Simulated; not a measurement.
The system is SnSe2, space group P-3m1.

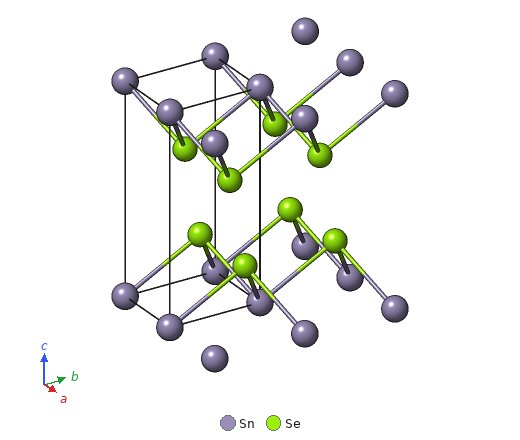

The structure (tin purple, selenium green). Bonds to atoms that aren't drawn are left out. 2×2×1 cells are drawn. Some periodic images of atoms are drawn too.

```
Sn Se
1.0
     3.81781    0.00000    0.00000
    -1.90891    3.30632    0.00000
     0.00000    0.00000    6.15631
Sn Se
1 2
Direct
  0.00000 0.00000 0.00000
  0.33333 0.66667 0.25772
  0.66667 0.33333 0.74228
```

Level of theory: DFT PBEsol, scalar-relativistic, plane waves, PAW. Run with cutoff 420 eV, 12×12×6 k-mesh, fixed occupations, 3×3×2 q-mesh. The crystal is polar: long-wave LO modes that the supercell lacks would add about -27 meV at 0 K by a Fröhlich model. Spin–orbit coupling is left out, which can shift and split bands of the heavier elements. If the crystal is layered, the relaxed spacing and all that follows from it lack the dispersion forces that bind the layers.

**Question.** What does the calculation give for the ε∞?

With one main axis (trigonal system), two principal values must be equal and the third, along that axis, is free. The principal values of the ε∞ are 10.75, 12.62 and 12.62.

ε∞:

```
12.62  0.00  0.00
 0.00 12.62  0.00
 0.00  0.00 10.75
```

Measured cost of this study's runs, whether or not they are used above (PBEsol, SnSe2, cutoff 420 eV), all on 1 × NVIDIA GB200 with 16 threads of Arm Neoverse V2, shared host:

| run | atoms | k-mesh | q-mesh | dense mesh | runs | wall time |
| --- | --- | --- | --- | --- | --- | --- |
| SCF | 3 | 6×6×4 | – | – | 1 | 2.1 s |
| cell relaxation | 3 | 9×9×6 | – | – | 1 | 4.6 s |
| cell relaxation | 3 | 12×12×6 | – | – | 4 | 2.9 to 7.2 s each |
| SCF, dense-mesh levels and bands, from a saved state | 3 | 12×12×6 | – | 18×18×8 | 1 | 3.1 s |
| SCF and states at listed k-points, from a saved state | 3 | 12×12×6 | – | – | 5 | 1.6 to 2.9 s each |
| DFPT phonons | 3 | 12×12×6 | – | – | 1 | 23 s |
| DFPT phonons | 3 | 12×12×6 | 2×2×1 | – | 1 | 3.8 s |
| SCF and states at listed k-points | 12 | 3×3×3 | – | – | 37 | 1.5 to 3.3 s each |
| DFPT phonons | 3 | 12×12×6 | 3×3×2 | – | 1 | 27 s |
| SCF and states at listed k-points | 54 | 2×2×2 | – | – | 25 | 3.2 to 6.5 s each |
| DFPT phonons | 3 | 12×12×6 | 4×4×2 | – | 3 | 21 to 36 s each |
| SCF and states at listed k-points | 96 | 2×2×2 | – | – | 19 | 6.7 to 17 s each |

[Launcher and loader lines and one remark on files are left out of these logs.]

[Logs are printed without paths, hosts, clocks, repeated set-up lines and the standing remarks that a program may print on its own settings, such as how far it seeks lower states.]

[Hosts, paths, dates, database ids (printed as entryN), source tags and the programs' standing remarks are cut or masked in the printed files.]
